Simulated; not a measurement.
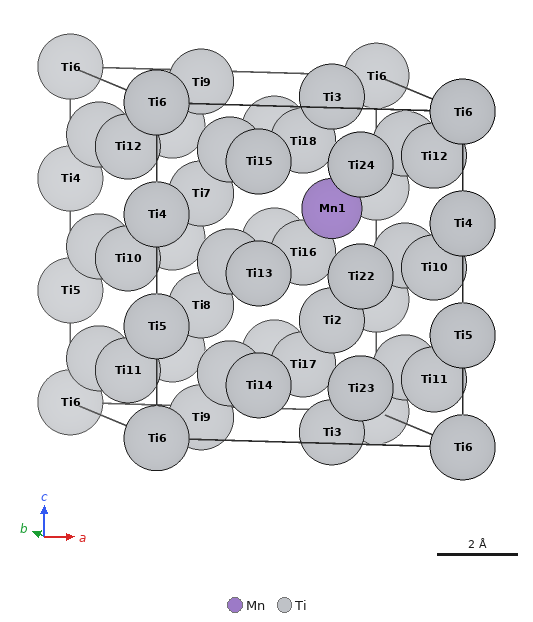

*The input geometry (spheres-only view of the cell of the calculation, seen slightly off an axis; atoms are numbered from 1 in the order of the input). An atom can appear more than once, as a periodic image.*

# Ti₂₆Mn: geometry relaxation (part 1 of 4)

The run: geometry relaxation of Ti₂₆Mn (defect cell, 27 atoms in the cell). Method and program: DFT PBE, scalar-relativistic, plane waves, PAW, spin-polarised.

The structure derives from a Materials Project entry. It belongs to a series of runs on one base structure; here: Mn on a Ti site (a), charge +0, atoms relaxed at the host's cell. Figures and captions count atoms from 1; the log counts them from 0 in places.

**Output**
```
Engine: dft, x86_64-unknown-linux-gnu
Pseudopotentials: kind: paw
Pseudopotential: Mn, paw, valence charge 15, recommended cutoff 420 eV (normal), Mn.paw
Pseudopotential: Ti, paw, valence charge 12, recommended cutoff 420 eV (normal), Ti.paw
Functional definition: PBE
  parameter kappa = 0.804
  parameter beta = 0.06672455060314922
  exchange = pbe_x(kappa = kappa, mu = beta*pi^2/3)
  correlation = pbe_c(beta = beta)
Crystal: 27 atoms, lattice volume = 462.952 Å³
Basis set: ecut = 420 eV, 9035 PW (Γ), exchange–correlation on 108×108×120 points (8 copies of the dense FFT grid, shifted against one another)
Bands: 199, of which v1, the nominal top of the filled ones, is band 164 counted from 1 (163 counted from 0)
Symmetry: 24 space group operations
Space group: P6/mmm (ITA 191), of the structure as read, at distance tolerance 7.7e-5 Å
Magnetic group: BNS 191.233 (UNI 1463), of the structure as read, at distance tolerance 7.7e-5 Å
k-points: 8 of 48
Non-local potential: Mn, projectors of the file, l = 0: 3, l = 1: 2, l = 2: 3, l = 3: 1
Non-local potential: Ti, projectors of the file, l = 0: 3, l = 1: 2, l = 2: 3, l = 3: 1
PAW form: soft (Blöchl's): semilocal exchange-correlation on the pseudo side does not see the compensation charge
PAW one-centre angular grid: Mn, 590 points (default); XC on 64 Gauss nodes
PAW one-centre angular grid: Ti, 590 points (default); XC on 64 Gauss nodes
Initial density: superposition of atomic densities (chi_scale 0.1, normalization cell)
Starting moments: Σ|m| = 4 μB on 1 of 27 sites
Initial wavefunctions: pseudopotential atomic-orbital guess
Functional: x = pbe(κ = 0.804, μ = 0.2195149727645171), c = pbe(β = 0.06672455060314922)
SCF iter   1: F=—  HF=-68895.142585 eV  |F-HF|=—  |Δ(HF+E_count)|=         —  Δρ=3.16e-2 (↑3.16e-2 ↓2.84e-2)  dr2=1.94e1  dr2_m=1.82e-1  M=3.373 μB ∫|m|=4.550 μB  β_m=0.30  ethr=3.10e-3  ⟨swp⟩=7.6  Hψ=11648  notcnv=0
Mixer restart at iter 1: flushing history
preconditioner: auto → Kerker (q_TF=auto, 2.575 Å⁻¹)  [metal: Δε(μ)=0.006 eV  Ē_g=2.755 eV  σ=0.100 eV  W_gap=0.03  n_scr=144 (ndim 8)  ℏωp=18.2 eV  f_vac=0.000  D(μ)=22.95/eV (n_scr^D=212)]
spin=Collinear: Kerker preconditioning applied to the charge; magnetization (m = ρ↑ − ρ↓) channel mixes plain (no charge-response kernel on spin).
SCF iter   2: F=—  HF=-68891.341305 eV  |F-HF|=—  |Δ(HF+E_count)|=    3.80e0  Δρ=1.76e-2 (↑1.76e-2 ↓1.72e-2)  dr2=6.64e0  dr2_m=3.55e-2  M=3.482 μB ∫|m|=4.620 μB  β_m=0.45  ethr=3.10e-3  ⟨swp⟩=3.0  Hψ=4795  notcnv=0  defer=302
SCF iter   3: F=—  HF=-68889.903737 eV  |F-HF|=—  |Δ(HF+E_count)|=    1.44e0  Δρ=9.96e-3 (↑9.55e-3 ↓9.96e-3)  dr2=2.76e0  dr2_m=1.47e-2  M=3.559 μB ∫|m|=4.779 μB  β_m=0.42  ethr=2.03e-3  ⟨swp⟩=2.4  Hψ=4251  notcnv=0  defer=302
SCF iter   4: F=—  HF=-68889.732693 eV  |F-HF|=—  |Δ(HF+E_count)|=   1.71e-1  Δρ=4.77e-3 (↑4.77e-3 ↓4.65e-3)  dr2=4.47e-1  dr2_m=9.85e-3  M=3.553 μB ∫|m|=4.864 μB  β_m=0.54  ethr=8.43e-4  ⟨swp⟩=3.4  Hψ=4805  notcnv=0  defer=276
SCF iter   5: F=—  HF=-68889.758315 eV  |F-HF|=—  |Δ(HF+E_count)|=   2.56e-2  Δρ=3.48e-3 (↑2.56e-3 ↓3.48e-3)  dr2=2.01e-1  dr2_m=2.15e-3  M=3.578 μB ∫|m|=4.943 μB  β_m=0.51  ethr=1.37e-4  ⟨swp⟩=2.0  Hψ=4178  notcnv=0  defer=276
SCF iter   6: F=—  HF=-68889.801704 eV  |F-HF|=—  |Δ(HF+E_count)|=         —  Δρ=2.20e-3 (↑1.83e-3 ↓2.20e-3)  dr2=3.90e-2  dr2_m=1.27e-2  M=3.475 μB ∫|m|=5.006 μB  β_m=0.51  ethr=6.13e-5  ⟨swp⟩=2.1  Hψ=5678  notcnv=0  defer=276
Mixer restart at iter 6: flushing history
SCF iter   7: F=—  HF=-68889.803518 eV  |F-HF|=—  |Δ(HF+E_count)|=   1.81e-3  Δρ=1.74e-3 (↑1.74e-3 ↓1.62e-3)  dr2=7.39e-2  dr2_m=4.36e-3  M=3.490 μB ∫|m|=5.052 μB  β_m=0.51  ethr=1.19e-5  ⟨swp⟩=2.1  Hψ=5105  notcnv=0  defer=276
SCF iter   8: F=—  HF=-68889.801589 eV  |F-HF|=—  |Δ(HF+E_count)|=   1.93e-3  Δρ=1.35e-3 (↑1.17e-3 ↓1.35e-3)  dr2=3.51e-2  dr2_m=2.53e-3  M=3.480 μB ∫|m|=5.082 μB  β_m=0.49  ethr=1.19e-5  ⟨swp⟩=2.0  Hψ=4175  notcnv=0  defer=276
SCF iter   9: F=—  HF=-68889.799278 eV  |F-HF|=—  |Δ(HF+E_count)|=   2.31e-3  Δρ=4.80e-4 (↑4.80e-4 ↓3.68e-4)  dr2=5.23e-3  dr2_m=2.73e-4  M=3.485 μB ∫|m|=5.156 μB  β_m=0.46  ethr=1.07e-5  ⟨swp⟩=2.0  Hψ=3785  notcnv=0  defer=276
SCF iter  10: F=—  HF=-68889.798979 eV  |F-HF|=—  |Δ(HF+E_count)|=   3.00e-4  Δρ=2.74e-4 (↑1.34e-4 ↓2.74e-4)  dr2=3.77e-4  dr2_m=1.38e-4  M=3.491 μB ∫|m|=5.187 μB  β_m=0.65  ethr=1.60e-6  ⟨swp⟩=2.0  Hψ=3880  notcnv=0  defer=276
SCF iter  11: F=—  HF=-68889.799364 eV  |F-HF|=—  |Δ(HF+E_count)|=   3.85e-4  Δρ=2.24e-4 (↑2.24e-4 ↓1.38e-4)  dr2=4.90e-4  dr2_m=9.11e-5  M=3.489 μB ∫|m|=5.236 μB  β_m=0.65  ethr=1.15e-7  ⟨swp⟩=2.2  Hψ=5667  notcnv=0  defer=276
SCF iter  12: F=—  HF=-68889.799485 eV  |F-HF|=—  |Δ(HF+E_count)|=   1.21e-4  Δρ=1.97e-4 (↑1.46e-4 ↓1.97e-4)  dr2=6.75e-4  dr2_m=4.91e-5  M=3.488 μB ∫|m|=5.272 μB  β_m=0.57  ethr=1.15e-7  ⟨swp⟩=2.0  Hψ=5756  notcnv=0  defer=276
SCF iter  13: F=—  HF=-68889.799494 eV  |F-HF|=—  |Δ(HF+E_count)|=   9.70e-6  Δρ=1.02e-4 (↑1.02e-4 ↓9.70e-5)  dr2=1.09e-4  dr2_m=3.43e-5  M=3.482 μB ∫|m|=5.307 μB  β_m=0.74  ethr=1.15e-7  ⟨swp⟩=2.0  Hψ=4040  notcnv=0  defer=276
SCF iter  14: F=—  HF=-68889.799557 eV  |F-HF|=—  |Δ(HF+E_count)|=   6.26e-5  Δρ=9.66e-5 (↑9.03e-5 ↓9.66e-5)  dr2=2.34e-4  dr2_m=1.80e-5  M=3.477 μB ∫|m|=5.341 μB  β_m=0.69  ethr=3.32e-8  ⟨swp⟩=2.1  Hψ=4192  notcnv=0  defer=276
SCF iter  15: F=—  HF=-68889.799577 eV  |F-HF|=—  |Δ(HF+E_count)|=   2.03e-5  Δρ=3.88e-5 (↑3.88e-5 ↓3.71e-5)  dr2=7.72e-6  dr2_m=4.84e-6  M=3.471 μB ∫|m|=5.381 μB  β_m=0.74  ethr=3.32e-8  ⟨swp⟩=2.1  Hψ=4551  notcnv=0  defer=276
SCF iter  16: F=-68889.799585 eV  HF=-68889.799589 eV  |F-HF|=4.59e-6  |Δ(HF+E_count)|=   1.20e-5  Δρ=2.38e-5 (↑2.22e-5 ↓2.38e-5)  dr2=6.85e-6  dr2_m=1.02e-6  M=3.466 μB ∫|m|=5.410 μB  ethr=2.36e-9  ⟨swp⟩=12.4  Hψ=14334  notcnv=0
the search or the solves at the SCF's close seem to have found levels that the self-consistency loop had missed (the run counts 1). By its estimate they hold under 1e-12 electrons; where the run keeps them, the occupations were computed again with them
SCF 1 converged in 16 iterations: F = -68889.799585 eV  dr2 = 6.85e-6
  greatest PAW one-centre occupation: 1.001 electrons in one spin orbital (limit 2), on the Mn atom at site 0 (counted from 0), in its partial waves of l = 1
relax step   1: F+E_penalty+E_count = -68889.79958469 eV  Δ(F+E_penalty+E_count) = +0.000e0 eV  max|allowed force component| = 1.358e-1 eV/Å  Δτ_max = 0.0000 Å  (16 SCF iters, dr2 threshold 1.56e-5 eV, accepted)
Initial density: handed on by an earlier stage of this run
Starting moments: Σ|m| = 4 μB on 1 of 27 sites; this step starts from the density that it was given
Initial wavefunctions: those handed on with the density
iter 1 solved again at ethr=4.99e-4 eV; its pass at ethr=3.10e-3 eV (dr2=1.63e0 eV) is discarded
SCF iter   1: F=—  HF=-68889.900309 eV  |F-HF|=—  |Δ(HF+E_count)|=         —  Δρ=4.29e-3 (↑4.29e-3 ↓3.98e-3)  dr2=1.66e0  dr2_m=1.19e-2  M=3.226 μB ∫|m|=5.367 μB  β_m=0.30  ethr=4.99e-4  ⟨swp⟩=1.0  Hψ=8702  notcnv=0  defer=261
preconditioner: auto → Kerker (q_TF=auto, 2.575 Å⁻¹)  [metal: Δε(μ)=0.004 eV  Ē_g=2.472 eV  σ=0.100 eV  W_gap=0.02  n_scr=144 (ndim 8)  ℏωp=18.2 eV  f_vac=0.000  D(μ)=28.51/eV (n_scr^D=290)]
spin=Collinear: Kerker preconditioning applied to the charge; magnetization (m = ρ↑ − ρ↓) channel mixes plain (no charge-response kernel on spin).
SCF iter   2: F=—  HF=-68889.835905 eV  |F-HF|=—  |Δ(HF+E_count)|=   6.44e-2  Δρ=2.21e-3 (↑2.21e-3 ↓1.98e-3)  dr2=1.61e-1  dr2_m=8.42e-3  M=3.183 μB ∫|m|=5.374 μB  β_m=0.31  ethr=4.99e-4  ⟨swp⟩=2.0  Hψ=3775  notcnv=0  defer=261
SCF iter   3: F=—  HF=-68889.823999 eV  |F-HF|=—  |Δ(HF+E_count)|=   1.19e-2  Δρ=1.48e-3 (↑1.48e-3 ↓1.41e-3)  dr2=1.30e-1  dr2_m=4.45e-3  M=3.161 μB ∫|m|=5.374 μB  β_m=0.25  ethr=4.93e-5  ⟨swp⟩=1.0  Hψ=3184  notcnv=0  defer=261
SCF iter   4: F=—  HF=-68889.812587 eV  |F-HF|=—  |Δ(HF+E_count)|=   1.14e-2  Δρ=9.60e-4 (↑9.59e-4 ↓9.60e-4)  dr2=4.39e-2  dr2_m=1.13e-3  M=3.130 μB ∫|m|=5.379 μB  β_m=0.34  ethr=3.99e-5  ⟨swp⟩=1.4  Hψ=3231  notcnv=0  defer=261
SCF iter   5: F=—  HF=-68889.806948 eV  |F-HF|=—  |Δ(HF+E_count)|=   5.64e-3  Δρ=3.00e-4 (↑3.00e-4 ↓2.87e-4)  dr2=2.54e-3  dr2_m=2.52e-5  M=3.087 μB ∫|m|=5.385 μB  β_m=0.49  ethr=1.34e-5  ⟨swp⟩=2.0  Hψ=4064  notcnv=0  defer=261
SCF iter   6: F=—  HF=-68889.806552 eV  |F-HF|=—  |Δ(HF+E_count)|=   3.95e-4  Δρ=2.73e-4 (↑2.73e-4 ↓2.59e-4)  dr2=2.66e-3  dr2_m=1.52e-5  M=3.085 μB ∫|m|=5.393 μB  β_m=0.44  ethr=7.77e-7  ⟨swp⟩=2.0  Hψ=4115  notcnv=0  defer=260
SCF iter   7: F=—  HF=-68889.806283 eV  |F-HF|=—  |Δ(HF+E_count)|=   2.69e-4  Δρ=1.37e-4 (↑1.09e-4 ↓1.37e-4)  dr2=4.38e-4  dr2_m=1.78e-5  M=3.084 μB ∫|m|=5.400 μB  β_m=0.45  ethr=7.77e-7  ⟨swp⟩=2.0  Hψ=3895  notcnv=0  defer=260
SCF iter   8: F=—  HF=-68889.806298 eV  |F-HF|=—  |Δ(HF+E_count)|=   1.50e-5  Δρ=1.01e-4 (↑7.04e-5 ↓1.01e-4)  dr2=1.06e-4  dr2_m=1.99e-5  M=3.084 μB ∫|m|=5.408 μB  β_m=0.69  ethr=1.34e-7  ⟨swp⟩=2.0  Hψ=4020  notcnv=0  defer=256
SCF iter   9: F=—  HF=-68889.806472 eV  |F-HF|=—  |Δ(HF+E_count)|=   1.74e-4  Δρ=1.39e-4 (↑8.17e-5 ↓1.39e-4)  dr2=3.86e-4  dr2_m=1.93e-5  M=3.085 μB ∫|m|=5.415 μB  β_m=0.69  ethr=3.25e-8  ⟨swp⟩=2.0  Hψ=4770  notcnv=0  defer=256
SCF iter  10: F=—  HF=-68889.806589 eV  |F-HF|=—  |Δ(HF+E_count)|=   1.17e-4  Δρ=8.01e-5 (↑8.01e-5 ↓6.16e-5)  dr2=1.44e-4  dr2_m=9.86e-6  M=3.083 μB ∫|m|=5.425 μB  β_m=0.78  ethr=3.25e-8  ⟨swp⟩=2.1  Hψ=5668  notcnv=0  defer=256
SCF iter  11: F=—  HF=-68889.806596 eV  |F-HF|=—  |Δ(HF+E_count)|=   7.73e-6  Δρ=4.85e-5 (↑4.85e-5 ↓2.90e-5)  dr2=7.01e-5  dr2_m=1.88e-6  M=3.080 μB ∫|m|=5.432 μB  β_m=0.76  ethr=3.25e-8  ⟨swp⟩=2.0  Hψ=4797  notcnv=0  defer=255
SCF iter  12: F=—  HF=-68889.806595 eV  |F-HF|=—  |Δ(HF+E_count)|=   1.07e-6  Δρ=4.31e-5 (↑4.31e-5 ↓3.05e-5)  dr2=5.33e-5  dr2_m=9.96e-7  M=3.078 μB ∫|m|=5.436 μB  β_m=0.62  ethr=2.14e-8  ⟨swp⟩=2.0  Hψ=4773  notcnv=0  defer=255
SCF iter  13: F=—  HF=-68889.806594 eV  |F-HF|=—  |Δ(HF+E_count)|=   1.58e-6  Δρ=1.73e-5 (↑1.73e-5 ↓1.17e-5)  dr2=2.24e-6  dr2_m=6.70e-7  M=3.077 μB ∫|m|=5.436 μB  β_m=0.72  ethr=1.63e-8  ⟨swp⟩=2.0  Hψ=3834  notcnv=0  defer=255
SCF iter  14: F=—  HF=-68889.806595 eV  |F-HF|=—  |Δ(HF+E_count)|=   1.50e-6  Δρ=1.70e-5 (↑1.70e-5 ↓8.95e-6)  dr2=1.25e-6  dr2_m=5.66e-7  M=3.076 μB ∫|m|=5.439 μB  β_m=0.68  ethr=6.86e-10  ⟨swp⟩=2.1  Hψ=5867  notcnv=0  defer=255
SCF iter  15: F=—  HF=-68889.806595 eV  |F-HF|=—  |Δ(HF+E_count)|=   1.48e-7  Δρ=1.46e-5 (↑8.56e-6 ↓1.46e-5)  dr2=3.98e-6  dr2_m=1.96e-7  M=3.076 μB ∫|m|=5.440 μB  β_m=0.62  ethr=3.81e-10  ⟨swp⟩=2.0  Hψ=5437  notcnv=0  defer=255
SCF iter  16: F=—  HF=-68889.806595 eV  |F-HF|=—  |Δ(HF+E_count)|=   1.02e-7  Δρ=1.12e-5 (↑1.12e-5 ↓5.07e-6)  dr2=1.38e-6  dr2_m=1.60e-7  M=3.076 μB ∫|m|=5.441 μB  β_m=0.62  ethr=3.81e-10  ⟨swp⟩=2.0  Hψ=5814  notcnv=0  defer=255
SCF iter  17: F=—  HF=-68889.806595 eV  |F-HF|=—  |Δ(HF+E_count)|=   4.83e-8  Δρ=7.06e-6 (↑5.16e-6 ↓7.06e-6)  dr2=8.84e-7  dr2_m=7.73e-8  M=3.075 μB ∫|m|=5.443 μB  β_m=0.63  ethr=3.52e-10  ⟨swp⟩=10.3  Hψ=10970  notcnv=0
SCF iter  18: F=—  HF=-68889.806595 eV  |F-HF|=—  |Δ(HF+E_count)|=   2.56e-7  Δρ=7.56e-6 (↑7.56e-6 ↓3.76e-6)  dr2=1.02e-6  dr2_m=6.21e-8  M=3.075 μB ∫|m|=5.444 μB  β_m=0.53  ethr=2.70e-10  ⟨swp⟩=2.0  Hψ=5439  notcnv=0
SCF iter  19: F=—  HF=-68889.806595 eV  |F-HF|=—  |Δ(HF+E_count)|=   1.02e-7  Δρ=3.72e-6 (↑2.26e-6 ↓3.72e-6)  dr2=7.87e-8  dr2_m=2.99e-8  M=3.075 μB ∫|m|=5.445 μB  β_m=0.70  ethr=2.70e-10  ⟨swp⟩=2.0  Hψ=4014  notcnv=0
SCF iter  20: F=-68889.806595 eV  HF=-68889.806595 eV  |F-HF|=1.41e-7  |Δ(HF+E_count)|=   1.98e-7  Δρ=2.80e-6 (↑2.22e-6 ↓2.80e-6)  dr2=1.56e-7  dr2_m=1.98e-8  M=3.075 μB ∫|m|=5.446 μB  ethr=2.41e-11  ⟨swp⟩=1.8  Hψ=9607  notcnv=0
SCF 2 converged in 20 iterations: F = -68889.806595 eV  dr2 = 1.56e-7
relax step   2: F+E_penalty+E_count = -68889.80659530 eV  Δ(F+E_penalty+E_count) = -7.011e-3 eV  max|allowed force component| = 1.195e-1 eV/Å  Δτ_max = 0.0347 Å  (20 SCF iters, dr2 threshold 1.15e-6 eV, accepted)
SCF iter   1: F=—  HF=-68889.835111 eV  |F-HF|=—  |Δ(HF+E_count)|=         —  Δρ=1.85e-3 (↑1.85e-3 ↓1.70e-3)  dr2=3.34e-1  dr2_m=1.81e-3  M=3.164 μB ∫|m|=5.456 μB  β_m=0.30  ethr=9.13e-4  ⟨swp⟩=2.0  Hψ=4392  notcnv=0  defer=231
preconditioner: auto → Kerker (q_TF=auto, 2.575 Å⁻¹)  [metal: Δε(μ)=0.001 eV  Ē_g=2.465 eV  σ=0.100 eV  W_gap=0.01  n_scr=144 (ndim 8)  ℏωp=18.2 eV  f_vac=0.000  D(μ)=29.48/eV (n_scr^D=326)]
spin=Collinear: Kerker preconditioning applied to the charge; magnetization (m = ρ↑ − ρ↓) channel mixes plain (no charge-response kernel on spin).
SCF iter   2: F=—  HF=-68889.824344 eV  |F-HF|=—  |Δ(HF+E_count)|=   1.08e-2  Δρ=8.77e-4 (↑8.77e-4 ↓8.07e-4)  dr2=2.96e-2  dr2_m=1.32e-3  M=3.183 μB ∫|m|=5.460 μB  β_m=0.31  ethr=1.02e-4  ⟨swp⟩=1.1  Hψ=3669  notcnv=0  defer=235
SCF iter   3: F=—  HF=-68889.822377 eV  |F-HF|=—  |Δ(HF+E_count)|=   1.97e-3  Δρ=6.04e-4 (↑6.04e-4 ↓5.77e-4)  dr2=2.27e-2  dr2_m=6.95e-4  M=3.192 μB ∫|m|=5.463 μB  β_m=0.39  ethr=9.04e-6  ⟨swp⟩=1.0  Hψ=3184  notcnv=0  defer=228
SCF iter   4: F=—  HF=-68889.820371 eV  |F-HF|=—  |Δ(HF+E_count)|=   2.01e-3  Δρ=5.07e-4 (↑4.91e-4 ↓5.07e-4)  dr2=1.23e-2  dr2_m=9.70e-5  M=3.210 μB ∫|m|=5.465 μB  β_m=0.35  ethr=6.94e-6  ⟨swp⟩=2.0  Hψ=3848  notcnv=0  defer=226
SCF iter   5: F=—  HF=-68889.819514 eV  |F-HF|=—  |Δ(HF+E_count)|=   8.58e-4  Δρ=1.30e-4 (↑1.30e-4 ↓1.26e-4)  dr2=5.51e-4  dr2_m=3.47e-6  M=3.221 μB ∫|m|=5.470 μB  β_m=0.51  ethr=3.75e-6  ⟨swp⟩=2.0  Hψ=3821  notcnv=0  defer=226
SCF iter   6: F=—  HF=-68889.819429 eV  |F-HF|=—  |Δ(HF+E_count)|=   8.42e-5  Δρ=1.11e-4 (↑1.03e-4 ↓1.11e-4)  dr2=5.43e-4  dr2_m=1.41e-6  M=3.222 μB ∫|m|=5.470 μB  β_m=0.46  ethr=1.69e-7  ⟨swp⟩=2.0  Hψ=4096  notcnv=0  defer=227
SCF iter   7: F=—  HF=-68889.819388 eV  |F-HF|=—  |Δ(HF+E_count)|=   4.12e-5  Δρ=5.55e-5 (↑5.34e-5 ↓5.55e-5)  dr2=1.05e-4  dr2_m=1.41e-6  M=3.222 μB ∫|m|=5.470 μB  β_m=0.50  ethr=1.66e-7  ⟨swp⟩=2.0  Hψ=3666  notcnv=0  defer=227
SCF iter   8: F=—  HF=-68889.819395 eV  |F-HF|=—  |Δ(HF+E_count)|=   7.25e-6  Δρ=4.09e-5 (↑2.92e-5 ↓4.09e-5)  dr2=2.23e-5  dr2_m=3.31e-6  M=3.222 μB ∫|m|=5.469 μB  β_m=0.75  ethr=3.20e-8  ⟨swp⟩=2.0  Hψ=3955  notcnv=0  defer=227
SCF iter   9: F=—  HF=-68889.819418 eV  |F-HF|=—  |Δ(HF+E_count)|=   2.22e-5  Δρ=3.49e-5 (↑1.66e-5 ↓3.49e-5)  dr2=2.09e-5  dr2_m=5.43e-7  M=3.222 μB ∫|m|=5.468 μB  β_m=0.74  ethr=6.81e-9  ⟨swp⟩=2.0  Hψ=4013  notcnv=0  defer=227
SCF iter  10: F=—  HF=-68889.819436 eV  |F-HF|=—  |Δ(HF+E_count)|=   1.81e-5  Δρ=4.45e-5 (↑4.45e-5 ↓3.27e-5)  dr2=7.22e-5  dr2_m=7.42e-7  M=3.222 μB ∫|m|=5.467 μB  β_m=0.56  ethr=6.39e-9  ⟨swp⟩=2.1  Hψ=5872  notcnv=0  defer=227  recentre
SCF iter  11: F=—  HF=-68889.819435 eV  |F-HF|=—  |Δ(HF+E_count)|=   7.38e-7  Δρ=1.34e-5 (↑1.21e-5 ↓1.34e-5)  dr2=3.40e-6  dr2_m=3.97e-7  M=3.222 μB ∫|m|=5.467 μB  β_m=0.75  ethr=6.39e-9  ⟨swp⟩=2.0  Hψ=4051  notcnv=0  defer=227
SCF iter  12: F=—  HF=-68889.819435 eV  |F-HF|=—  |Δ(HF+E_count)|=   1.24e-7  Δρ=1.61e-5 (↑1.61e-5 ↓5.44e-6)  dr2=3.36e-6  dr2_m=2.68e-7  M=3.223 μB ∫|m|=5.467 μB  β_m=0.66  ethr=1.04e-9  ⟨swp⟩=2.1  Hψ=5631  notcnv=0  defer=227
SCF iter  13: F=—  HF=-68889.819435 eV  |F-HF|=—  |Δ(HF+E_count)|=   2.53e-7  Δρ=4.06e-6 (↑4.06e-6 ↓3.91e-6)  dr2=2.30e-7  dr2_m=5.06e-8  M=3.224 μB ∫|m|=5.467 μB  β_m=0.83  ethr=1.03e-9  ⟨swp⟩=2.0  Hψ=3916  notcnv=0  defer=227
SCF iter  14: F=—  HF=-68889.819435 eV  |F-HF|=—  |Δ(HF+E_count)|=   1.79e-7  Δρ=6.55e-6 (↑6.55e-6 ↓5.01e-6)  dr2=1.15e-6  dr2_m=1.96e-8  M=3.224 μB ∫|m|=5.467 μB  β_m=0.83  ethr=7.04e-11  ⟨swp⟩=2.0  Hψ=4227  notcnv=0  defer=227
SCF iter  15: F=-68889.819435 eV  HF=-68889.819435 eV  |F-HF|=1.06e-7  |Δ(HF+E_count)|=   4.90e-8  Δρ=2.55e-6 (↑2.37e-6 ↓2.55e-6)  dr2=1.18e-7  dr2_m=1.25e-8  M=3.224 μB ∫|m|=5.467 μB  ethr=7.04e-11  ⟨swp⟩=7.7  Hψ=10084  notcnv=0
SCF 3 converged in 15 iterations: F = -68889.819435 eV  dr2 = 1.18e-7
relax step   3: F+E_penalty+E_count = -68889.81943460 eV  Δ(F+E_penalty+E_count) = -1.284e-2 eV  max|allowed force component| = 1.992e-2 eV/Å  Δτ_max = 0.0143 Å  (15 SCF iters, dr2 threshold 8.93e-7 eV, accepted)
iter 1 solved again at ethr=3.55e-11 eV; its pass at ethr=3.10e-3 eV (dr2=1.16e-7 eV) is discarded
SCF iter   1: F=—  HF=-68889.819435 eV  |F-HF|=—  |Δ(HF+E_count)|=         —  Δρ=2.60e-6 (↑2.59e-6 ↓2.60e-6)  dr2=1.19e-7  dr2_m=1.48e-8  M=3.224 μB ∫|m|=5.467 μB  β_m=0.65  ethr=3.55e-11  ⟨swp⟩=1.0  Hψ=7456  notcnv=0
preconditioner: auto → Kerker (q_TF=auto, 2.133 Å⁻¹)  [metal: Δε(μ)=0.005 eV  Ē_g=2.466 eV  σ=0.100 eV  W_gap=0.03  n_scr=70 (ndim 8)  ℏωp=18.2 eV  f_vac=0.000  D(μ)=28.95/eV (n_scr^D=302)]
spin=Collinear: Kerker preconditioning applied to the charge; magnetization (m = ρ↑ − ρ↓) channel mixes plain (no charge-response kernel on spin).
SCF iter   2: F=—  HF=-68889.819435 eV  |F-HF|=—  |Δ(HF+E_count)|=   4.81e-8  Δρ=5.17e-6 (↑5.17e-6 ↓4.06e-6)  dr2=8.84e-7  dr2_m=5.94e-9  M=3.224 μB ∫|m|=5.467 μB  β_m=0.30  ethr=3.55e-11  ⟨swp⟩=2.0  Hψ=5450  notcnv=0
SCF iter   3: F=-68889.819435 eV  HF=-68889.819435 eV  |F-HF|=1.53e-8  |Δ(HF+E_count)|=   5.10e-8  Δρ=1.82e-6 (↑1.17e-6 ↓1.82e-6)  dr2=2.14e-8  dr2_m=7.50e-9  M=3.224 μB ∫|m|=5.467 μB  ethr=3.06e-11  ⟨swp⟩=2.0  Hψ=9171  notcnv=0
SCF 4 converged in 3 iterations: F = -68889.819435 eV  dr2 = 2.14e-8
relax step   4: F+E_penalty+E_count = -68889.81943469 eV  Δ(F+E_penalty+E_count) = -8.987e-8 eV  max|allowed force component| = 1.988e-2 eV/Å  Δτ_max = 0.0000 Å  (3 SCF iters, accepted)
```

Timing: the PBE relaxation behind this (27 atoms in its input) took 3.1 min of wall time on 4 threads of virtual AMD Turin (Zen 5), with a peak memory of 2.8 GiB. Launch command: `dft run input.yaml --threads 4 --pin off --max-ram 10240MiB --backend cpu --events-out ev --progress --plain --runs-dir out`. The machine was shared, and the program was a development build.
